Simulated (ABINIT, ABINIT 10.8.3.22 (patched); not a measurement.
## A GW run on MgS (Niningerite) in ABINIT, with inputs changed

Aim: change inputs of a GW run on MgS (Niningerite) and see what moves.

Main program and level: ABINIT 10.8.3.22 (patched build); LDA and many-body steps on it, plane waves.

## (1) Set-up

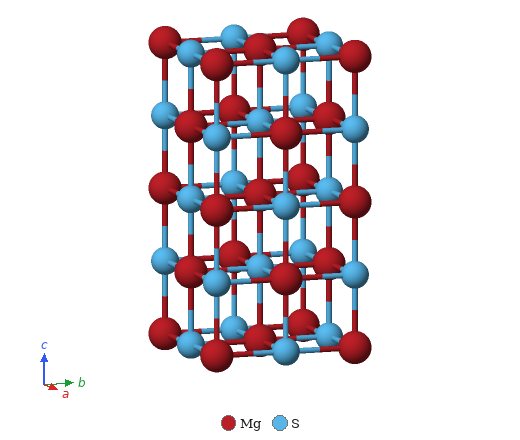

The starting structure, seen slightly off an axis (magnesium red, sulfur blue). 1×1×2 cells are drawn. This picture shows the conventional cell, with its axes. Some periodic images of atoms are drawn too.

The cell and positions come from the Crystallography Open Database and are kept as given unless a step says otherwise.

## (2) Screening, 4×4×4 mesh, 29 bands, screening to 108.8 eV

This step: ABINIT 10.8.3.22 (patched build); RPA screening on LDA, plane waves, norm-conserving pseudopotentials.

The RPA dielectric matrix is built and inverted for each q.

File run.abi:

```
acell 3*1.0 Angstrom
rprim 
  0.000000000000 2.601650000000 2.601650000000
  2.601650000000 0.000000000000 2.601650000000
  2.601650000000 2.601650000000 0.000000000000
ntypat 2
znucl 12 16
natom 2
typat 1 2
xred 
  0.000000000000 0.000000000000 0.000000000000
  0.500000000000 0.500000000000 0.500000000000
pp_dirpath "pseudos"
pseudos "Mg.upf, S.upf"
ecut 38
ngkpt 4 4 4
nshiftk 1
shiftk 0 0 0
kptopt 1
chksymbreak 0
istwfk *1
occopt 1
irdwfk 1
optdriver 3
nband 29
ecuteps 4
inclvkb 2
awtr 1
symchi 1
indata_prefix "in"
outdata_prefix "out"
tmpdata_prefix "tmp"
```

Started as:

```
> abinit run.abi > log
```

The program printed:

```text
.Version 10.8.3.22 of ABINIT. v10.8.2 released Aug 2026.

 Symmetries : space group Fm -3 m (#225); Bravais cF (face-center cubic)
[... echo of the input left out ...]
== DATASET  1 ==================================================================
-   mpi_nproc: 1, omp_nthreads: -1 (-1 if OMP is not activated)

--- !DatasetInfo
iteration_state: {dtset: 1, }
dimensions: {natom: 2, nkpt: 8, mband: 29, nsppol: 1, nspinor: 1, nspden: 1, mpw: 2698, }
cutoff_energies: {ecut:  38.0, pawecutdg:  -1.0, }
electrons: {nelect:   1.60000000E+01, charge:   0.00000000E+00, occopt:   1.00000000E+00, tsmear:   1.00000000E-02, }

 SCREENING: Calculation of the susceptibility and dielectric matrices

 Based on a program developped by R.W. Godby, V. Olevano, G. Onida, and L. Reining.
 Incorporated in ABINIT by V. Olevano, G.-M. Rignanese, and M. Torrent.
.Using double precision arithmetic ; gwpc =  8

[... cell and pseudopotentials left out ...]
--------------------------------------------------------------------------------

 ==== K-mesh for the wavefunctions ====
 Number of points in the irreducible wedge :     8
[... list of points left out ...]
 Together with 48 symmetry operations and time-reversal symmetry
 yields    64 points in the full Brillouin Zone.

 ==== Q-mesh for the screening function ====
 Number of points in the irreducible wedge :     8
[... list of points left out ...]
 Together with 48 symmetry operations and time-reversal symmetry
 yields    64 points in the full Brillouin Zone.

 setmesh: FFT mesh size selected  =    25x   25x   25
          total number of points  =        15625

 vcoul_init : cutoff-mode = AUXILIARY_FUNCTION
 q-points for optical limit:   1
     1)      0.000010    0.000020    0.000030

- screening: taking advantage of time-reversal symmetry
- Maximum band index for partially occupied states nbvw = 8
- Remaining bands to be divided among processors   nbcw = 21
- Number of bands treated by each node ~21

 Number of electrons calculated from density =   16.0000; Expected =   16.0000
 average of density, n =  0.067320
 r_s =    1.5249
 omega_plasma =   25.0282 [eV]

 calculating chi0 at frequencies [eV] :
  1    0.000000E+00    0.000000E+00
  2    0.000000E+00    2.502816E+01

--------------------------------------------------------------------------------
  q-point number  1        q = ( 0.000000, 0.000000, 0.000000) [r.l.u.]
--------------------------------------------------------------------------------
[... chi0 elements left out ...]
 For q-point:  0.000010 0.000020 0.000030
  dielectric constant =   6.5017
  dielectric constant without local fields =   7.5062

  Average fulfillment of the sum rule on Im[epsilon] for q-point    1 :     31.65  [%]
[... wings left out ...]
  q-point number  2        q = ( 0.250000, 0.000000, 0.000000) [r.l.u.]
--------------------------------------------------------------------------------
[... chi0 elements left out ...]
  Average fulfillment of the sum rule on Im[epsilon] for q-point    2 :     46.98  [%]

 [... 6 further q-points ...]
```

Run time: 8.7 s. Hardware: 1 MPI rank of Arm Neoverse V1, shared host; peak memory 0.14 GiB.

This step gave:

| Property | Result |
| --- | --- |
| ε∞ with local fields, on this mesh, along the program's q direction | 6.502 |
| the same without local fields | 7.506 |
| plasma frequency | 25.03 eV |
| plane waves in the screening matrix | 89 |

Local fields lower ε∞ by 13 %. On a Γ-centred mesh this coarse the value itself is usually too large, while a short band sum pulls it down.

## (3) Base

The self-energy is evaluated for the states that the input lists, and the levels follow from it, in one-shot runs by the linearised quasiparticle equation.

This step: G0W0 on LDA, plane waves, norm-conserving pseudopotentials.

Edit run.abi of step 2 so:

```diff
@@ -23,8 +23,17 @@
 irdwfk 1
-optdriver 3
+optdriver 4
 nband 29
+gwcalctyp 0
+ecutsigx 38
+symsigma 1
+nkptgw 2
+kptgw 
+  0.0000000000 0.0000000000 0.0000000000
+  0.5000000000 0.5000000000 0.0000000000
+bdgw 
+  6 12
+  7 10
 ecuteps 4
-inclvkb 2
-awtr 1
-symchi 1
+irdscr 1
+ppmodel 1
 indata_prefix "in"
```

Started as:

```
> abinit run.abi > log
```

The program printed:

```text
.Version 10.8.3.22 of ABINIT. v10.8.2 released Aug 2026.

 Symmetries : space group Fm -3 m (#225); Bravais cF (face-center cubic)
[... echo of the input left out ...]
== DATASET  1 ==================================================================
-   mpi_nproc: 1, omp_nthreads: -1 (-1 if OMP is not activated)

--- !DatasetInfo
iteration_state: {dtset: 1, }
dimensions: {natom: 2, nkpt: 8, mband: 29, nsppol: 1, nspinor: 1, nspden: 1, mpw: 2698, }
cutoff_energies: {ecut:  38.0, pawecutdg:  -1.0, }
electrons: {nelect:   1.60000000E+01, charge:   0.00000000E+00, occopt:   1.00000000E+00, tsmear:   1.00000000E-02, }

 SIGMA: Calculation of the GW corrections

 Based on a program developped by R.W. Godby, V. Olevano, G. Onida, and L. Reining.
 Incorporated in ABINIT by V. Olevano, G.-M. Rignanese, and M. Torrent.
.Using double precision arithmetic ; gwpc =  8

[... cell and pseudopotentials left out ...]
--------------------------------------------------------------------------------

 ==== K-mesh for the wavefunctions ====
 Number of points in the irreducible wedge :     8
[... list of points left out ...]
 Together with 48 symmetry operations and time-reversal symmetry
 yields    64 points in the full Brillouin Zone.

 ==== Q-mesh for screening function ====
 Number of points in the irreducible wedge :     8
[... list of points left out ...]
 Together with 48 symmetry operations and time-reversal symmetry
 yields    64 points in the full Brillouin Zone.

 vcoul_init : cutoff-mode = AUXILIARY_FUNCTION
 q-points for optical limit:   1
     1)      0.000010    0.000020    0.000030
 setmesh: FFT mesh size selected  =    40x   40x   40
          total number of points  =        64000

 Number of electrons calculated from density =   16.0000; Expected =   16.0000
 average of density, n =  0.067320
 r_s =    1.5249
 omega_plasma =   25.0282 [eV]

 === KS Band Gaps ===
  >>>> For spin  1
   Minimum direct gap =   3.4763 [eV], located at k-point      :   0.0000  0.0000  0.0000
   Fundamental gap    =   2.5588 [eV], Top of valence bands at :   0.0000  0.0000  0.0000
                                       Bottom of conduction at :   0.5000  0.5000  0.0000
 SIGMA fundamental parameters:
 PLASMON POLE MODEL  1
 number of plane-waves for SigmaX                 2685
 number of plane-waves for SigmaC and W             89
 number of plane-waves for wavefunctions          2685
 number of bands                                    29
 number of independent spin polarizations            1
 number of spinorial components                      1
 number of k-points in IBZ                           8
 number of q-points in IBZ                           8
 number of symmetry operations                      48
 number of k-points in BZ                           64
 number of q-points in BZ                           64
 number of frequencies for dSigma/dE                 9
 frequency step for dSigma/dE [eV]                0.25
 number of omega for Sigma on real axis              0
 max omega for Sigma on real axis  [eV]           0.00
 zcut for avoiding poles [eV]                     0.10

 EPSILON^-1 parameters (SCR file):
 dimension of the eps^-1 matrix on file             89
 dimension of the eps^-1 matrix used                89
 number of plane-waves for wavefunctions          2685
 number of bands                                    29
 number of q-points in IBZ                           8
 number of frequencies                               2
 number of real frequencies                          1
 number of imag frequencies                          1

 matrix elements of self-energy operator (all in [eV])

 Perturbative Calculation

--- !SelfEnergy_ee
iteration_state: {dtset: 1, }
kpoint     : [   0.000,    0.000,    0.000, ]
spin       : 1
KS_gap     :    3.476
QP_gap     :    5.116
Delta_QP_KS:    1.640
data: !SigmaeeData |
     Band     E0 <VxcDFT>   SigX SigC(E0)      Z dSigC/dE  Sig(E)    E-E0       E
        6   4.124 -13.284 -16.382   2.438   0.786  -0.273 -13.802  -0.518   3.606
        7   4.124 -13.284 -16.382   2.438   0.786  -0.273 -13.802  -0.518   3.606
        8   4.124 -13.284 -16.382   2.438   0.786  -0.273 -13.802  -0.518   3.606
        9   7.600 -11.356  -6.443  -3.530   0.812  -0.232 -10.234   1.122   8.723
       10  11.957  -9.766  -4.442  -3.746   0.815  -0.227  -8.480   1.286  13.243
       11  11.957  -9.766  -4.442  -3.746   0.815  -0.227  -8.480   1.286  13.243
       12  11.957  -9.766  -4.442  -3.746   0.815  -0.227  -8.480   1.286  13.243

--- !SelfEnergy_ee
iteration_state: {dtset: 1, }
kpoint     : [   0.500,    0.500,    0.000, ]
spin       : 1
KS_gap     :    4.261
QP_gap     :    6.088
Delta_QP_KS:    1.827
data: !SigmaeeData |
     Band     E0 <VxcDFT>   SigX SigC(E0)      Z dSigC/dE  Sig(E)    E-E0       E
        7   2.422 -12.459 -16.032   2.762   0.780  -0.282 -13.091  -0.632   1.790
        8   2.422 -12.459 -16.032   2.762   0.780  -0.282 -13.091  -0.632   1.790
        9   6.683 -10.852  -6.192  -3.201   0.819  -0.221  -9.656   1.195   7.878
       10   8.392  -8.957  -4.414  -3.335   0.824  -0.213  -7.961   0.996   9.387

== END DATASET(S) ==============================================================
================================================================================

 -outvars: echo values of variables after computation  --------
           etotal      0.0000000000E+00
            nband          29
             nkpt           8
          spgroup         225
 [... the other variables as echoed above ...]

 Calculation completed.
```

Run time: 4.3 s. Hardware: 1 MPI rank; peak memory 0.18 GiB.

Numbers from this step:

```
G0W0 gap on the points computed              : 4.272 eV
starting gap on the mesh                     : 2.559 eV
k of the valence top                         : 0, 0, 0
k of the conduction bottom                   : 0.5, 0.5, 0
Z at the valence top                         : 0.786
Z at the conduction bottom                   : 0.819
least direct G0W0 gap on the computed points : 5.117 eV
```

The gap on the mesh goes from 2.56 eV to 4.27 eV, a correction of +1.71 eV.

## (4) Scissors in G

Edit run.abi of step 3 so:

```diff
@@ -38,2 +38,3 @@
 ppmodel 1
+mbpt_sciss 0.5 eV
 indata_prefix "in"
```

Started as:

```
> abinit run.abi > log
```

The program printed:

```text
.Version 10.8.3.22 of ABINIT. v10.8.2 released Aug 2026.

 Symmetries : space group Fm -3 m (#225); Bravais cF (face-center cubic)
[... echo of the input left out ...]
== DATASET  1 ==================================================================
-   mpi_nproc: 1, omp_nthreads: -1 (-1 if OMP is not activated)

--- !DatasetInfo
iteration_state: {dtset: 1, }
dimensions: {natom: 2, nkpt: 8, mband: 29, nsppol: 1, nspinor: 1, nspden: 1, mpw: 2698, }
cutoff_energies: {ecut:  38.0, pawecutdg:  -1.0, }
electrons: {nelect:   1.60000000E+01, charge:   0.00000000E+00, occopt:   1.00000000E+00, tsmear:   1.00000000E-02, }

 SIGMA: Calculation of the GW corrections

 Based on a program developped by R.W. Godby, V. Olevano, G. Onida, and L. Reining.
 Incorporated in ABINIT by V. Olevano, G.-M. Rignanese, and M. Torrent.
.Using double precision arithmetic ; gwpc =  8

[... cell and pseudopotentials left out ...]
--------------------------------------------------------------------------------

 ==== K-mesh for the wavefunctions ====
 Number of points in the irreducible wedge :     8
[... list of points left out ...]
 Together with 48 symmetry operations and time-reversal symmetry
 yields    64 points in the full Brillouin Zone.

 ==== Q-mesh for screening function ====
 Number of points in the irreducible wedge :     8
[... list of points left out ...]
 Together with 48 symmetry operations and time-reversal symmetry
 yields    64 points in the full Brillouin Zone.

 vcoul_init : cutoff-mode = AUXILIARY_FUNCTION
 q-points for optical limit:   1
     1)      0.000010    0.000020    0.000030
 setmesh: FFT mesh size selected  =    40x   40x   40
          total number of points  =        64000

 Number of electrons calculated from density =   16.0000; Expected =   16.0000
[...]
max omega for Sigma on real axis  [eV]           0.00
 zcut for avoiding poles [eV]                     0.10
 scissor energy [eV]                              0.50

 EPSILON^-1 parameters (SCR file):
 dimension of the eps^-1 matrix on file             89
 dimension of the eps^-1 matrix used                89
 number of plane-waves for wavefunctions          2685
 number of bands                                    29
 number of q-points in IBZ                           8
 number of frequencies                               2
 number of real frequencies                          1
 number of imag frequencies                          1

 matrix elements of self-energy operator (all in [eV])

 Perturbative Calculation

--- !SelfEnergy_ee
iteration_state: {dtset: 1, }
kpoint     : [   0.000,    0.000,    0.000, ]
spin       : 1
KS_gap     :    3.476
QP_gap     :    5.175
Delta_QP_KS:    1.699
data: !SigmaeeData |
     Band     E0 <VxcDFT>   SigX SigC(E0)      Z dSigC/dE  Sig(E)    E-E0       E
        6   4.124 -13.284 -16.382   2.468   0.787  -0.271 -13.779  -0.495   3.629
        7   4.124 -13.284 -16.382   2.468   0.787  -0.271 -13.779  -0.495   3.629
        8   4.124 -13.284 -16.382   2.468   0.787  -0.271 -13.779  -0.495   3.629
[...]
--- !SelfEnergy_ee
iteration_state: {dtset: 1, }
kpoint     : [   0.500,    0.500,    0.000, ]
spin       : 1
KS_gap     :    4.261
QP_gap     :    6.144
Delta_QP_KS:    1.884
data: !SigmaeeData |
     Band     E0 <VxcDFT>   SigX SigC(E0)      Z dSigC/dE  Sig(E)    E-E0       E
[...]
9   6.683 -10.852  -6.192  -3.219   0.820  -0.219  -9.580   1.272   7.954
       10   8.392  -8.957  -4.414  -3.349   0.825  -0.212  -7.884   1.073   9.464

== END DATASET(S) ==============================================================
================================================================================

 -outvars: echo values of variables after computation  --------
           etotal      0.0000000000E+00
            nband          29
             nkpt           8
          spgroup         225
 [... the other variables as echoed above ...]

 Calculation completed.
```

The job ended after 4.3 s (1 MPI rank; peak memory 0.18 GiB).

Numbers from this step:

| Item | Value |
| --- | --- |
| G0W0 gap on the points computed | 4.325 eV |
| starting gap on the mesh | 2.559 eV |
| k of the valence top | 0, 0, 0 |
| k of the conduction bottom | 0.5, 0.5, 0 |
| Z at the valence top | 0.787 |
| Z at the conduction bottom | 0.82 |
| least direct G0W0 gap on the computed points | 5.175 eV |

## (5) No symmetry in the self-energy

Edit run.abi of step 4 so:

```diff
@@ -27,3 +27,3 @@
 ecutsigx 38
-symsigma 1
+symsigma 0
 nkptgw 2
@@ -38,3 +38,2 @@
 ppmodel 1
-mbpt_sciss 0.5 eV
 indata_prefix "in"
```

Started as:

```
> abinit run.abi > log
```

The program printed:

```text
.Version 10.8.3.22 of ABINIT. v10.8.2 released Aug 2026.

 Symmetries : space group Fm -3 m (#225); Bravais cF (face-center cubic)
[... echo of the input left out ...]
== DATASET  1 ==================================================================
-   mpi_nproc: 1, omp_nthreads: -1 (-1 if OMP is not activated)

--- !DatasetInfo
iteration_state: {dtset: 1, }
dimensions: {natom: 2, nkpt: 8, mband: 29, nsppol: 1, nspinor: 1, nspden: 1, mpw: 2698, }
cutoff_energies: {ecut:  38.0, pawecutdg:  -1.0, }
[...]
Band     E0 <VxcDFT>   SigX SigC(E0)      Z dSigC/dE  Sig(E)    E-E0       E
[...]
9   6.683 -10.852  -6.192  -3.201   0.819  -0.221  -9.656   1.195   7.878
       10   8.392  -8.957  -4.414  -3.335   0.824  -0.213  -7.961   0.996   9.387

== END DATASET(S) ==============================================================
================================================================================

 -outvars: echo values of variables after computation  --------
           etotal      0.0000000000E+00
            nband          29
             nkpt           8
          spgroup         225
 [... the other variables as echoed above ...]

 Calculation completed.
```

Elapsed: 17 s, on 1 MPI rank; peak memory 0.18 GiB.

This step gave:

```
G0W0 gap on the points computed              : 4.271 eV
starting gap on the mesh                     : 2.559 eV
k of the valence top                         : 0, 0, 0
k of the conduction bottom                   : 0.5, 0.5, 0
least direct G0W0 gap on the computed points : 5.116 eV
```

Against G0W0 in ABINIT (4×4×4 mesh, 29 bands, screening to 108.8 eV, Godby-Needs plasmon pole), the gap moves by −0.001 eV.

[end of part 1 of 3]

[Paths, hosts, dates, memory and timing lines, banners, echoed tables and standing remarks are left out of the program output.]

[Logs are printed without paths, hosts, clocks, repeated set-up lines and the standing remarks that a program may print on its own settings, such as how far it seeks lower states.]

[Runs of the session that timed out or met a known fault of the program may be left out.]

[Hosts, paths, dates, database ids (printed as entryN), source tags and the programs' standing remarks are cut or masked in the printed files.]

[G0W0 gaps are taken among the corrected bands and points alone; a level outside them can change the order at an edge.]

[Where the unnamed code stands beside ABINIT at settings called matched, ABINIT's density can come from a denser mesh and the files from another edition; pairs whose starting gaps differed by over 0.03 eV were left out, so agreement reads better than it is.]
